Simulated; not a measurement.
## Single-point calculation, with input and output: C2H4OSi

System: C2H4OSi.
Method: RKS wB97M-V/def2-TZVPP.

The geometry comes from this level: PBE0-D4/def2-TZVP.

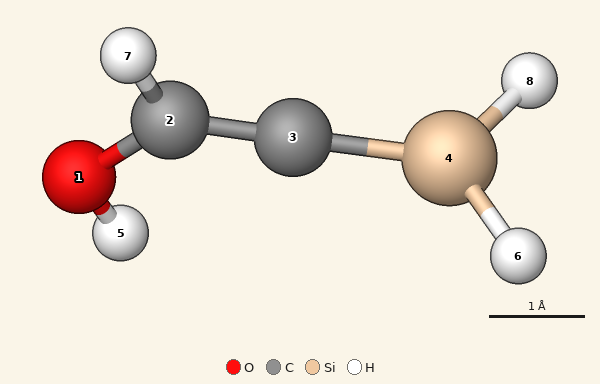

Fig. 1: The input geometry (ball-and-stick view, seen at a tilt; atoms are numbered from 1 in the order of the input). Bond lengths as drawn: C–C 1.31 Å, C–H 1.09 Å, C–O 1.35 Å, C–Si 1.67 Å, H–O 0.97 Å and H–Si 1.48 Å.

## Input file
```yaml
crystal:
  periodic: [false, false, false]
  atoms:
    - {symbol: O, position_ang: [2.440717, 1.053066, 0.079379]}
    - {symbol: C, position_ang: [1.561823, 0.432641, 0.894236]}
    - {symbol: C, position_ang: [0.363194, 0.004979, 0.567102]}
    - {symbol: Si, position_ang: [-1.161141, -0.544992, 0.173113]}
    - {symbol: H, position_ang: [2.030198, 1.127137, -0.791461]}
    - {symbol: H, position_ang: [-2.368604, 0.296773, 0.300792]}
    - {symbol: H, position_ang: [1.978504, 0.323691, 1.893428]}
    - {symbol: H, position_ang: [-1.407281, -1.907973, -0.341204]}
basis:
  gaussian: {orbitals: def2-TZVPP}
hamiltonian: {xc: {name: wB97M-V}}
```

Run on 2 threads of Arm Neoverse N1, 23 GiB of memory available, shared host.

Launch command:
```bash
dft run in.yaml --threads 2 --pin off --events-out ev --progress --plain --max-ram 4352MiB
```

## The program's output
```
Functional definition: wB97M-V
  name "wB97M-V"
  cite "Mardirossian & Head-Gordon, J. Chem. Phys. 144, 214110 (2016) doi:10.1063/1.4952647"
  cite "Becke, J. Chem. Phys. 107, 8554 (1997) doi:10.1063/1.475007"
  cite "Vydrov & Van Voorhis, J. Chem. Phys. 133, 244103 (2010) doi:10.1063/1.3521275"
  # Of w^i u^j: cxij and so on, Table III.
  parameter omega = 0.3/bohr
  parameter cx = 0.15
  parameter cx01 = 1.007
  parameter cx10 = 0.259
  parameter css00 = 0.443
  parameter css04 = -1.437
  parameter css10 = -4.535
  parameter css20 = -3.390
  parameter css43 = 4.278
  parameter cos00 = 1.000
  parameter cos10 = 1.358
  parameter cos20 = 2.924
  parameter cos21 = -8.812
  parameter cos60 = -1.390
  parameter cos61 = 9.142
  parameter b = 6.0
  parameter c = 0.01
  gx(w, u) = 1 - cx + cx01*u + cx10*w
  gss(w, u) = css00 + css04*u^4 + css10*w + css20*w^2 + css43*w^4*u^3
  gos(w, u) = cos00 + cos10*w + (cos20 + cos21*u)*w^2 + (cos60 + cos61*u)*w^6
  exchange = spin_sum(e_x_unif_sr(omega)*gx(b97_w, b97_u_x)) + cx*exact_x_sr(omega) + exact_x_lr(omega)
  correlation = spin_sum(e_c_pw_mod_same_spin*gss(b97_w, b97_u_same))
      + integral(e_c_pw_mod_opposite_spin*gos(b97_w_opposite, b97_u_opposite)) + vv10(b, c)
1038 factors; their error is unknown
241 factors; integrals over basis functions are off by at most 1.2e-5 eV
mean field evaluation 1: about -12054.4766 eV, gradient 5.3e1 eV
mean field evaluation 2: about -12053.4897 eV, gradient 5.6e1 eV
mean field evaluation 4: about -12060.8848 eV, gradient 1.9e0 eV
mean field evaluation 8: about -12060.9010 eV, gradient 1.1e-1 eV
mean field evaluation 16: about -12060.9045 eV, gradient 7.5e-5 eV
mean field -12060.90447321 eV, -443.2300642157 hartree, gradient 7.5e-5 eV, S^2 0.000000; 0 other end points of the search recorded, 0 dependent functions left out
reference -12060.90451977 eV, -443.2300659267 hartree; 19, 19 occupied and 172, 172 virtual orbitals, 1038 factors
Total energy: -12060.90451977 eV, -443.2300659267 hartree
```

## Results in brief

```csv
quantity,value
outcome,converged
total energy,−12060.9045 eV
SCF solution under orbital rotations,stable
wall time,14 s (CPU time 27 s)
peak memory,0.49 GiB
```
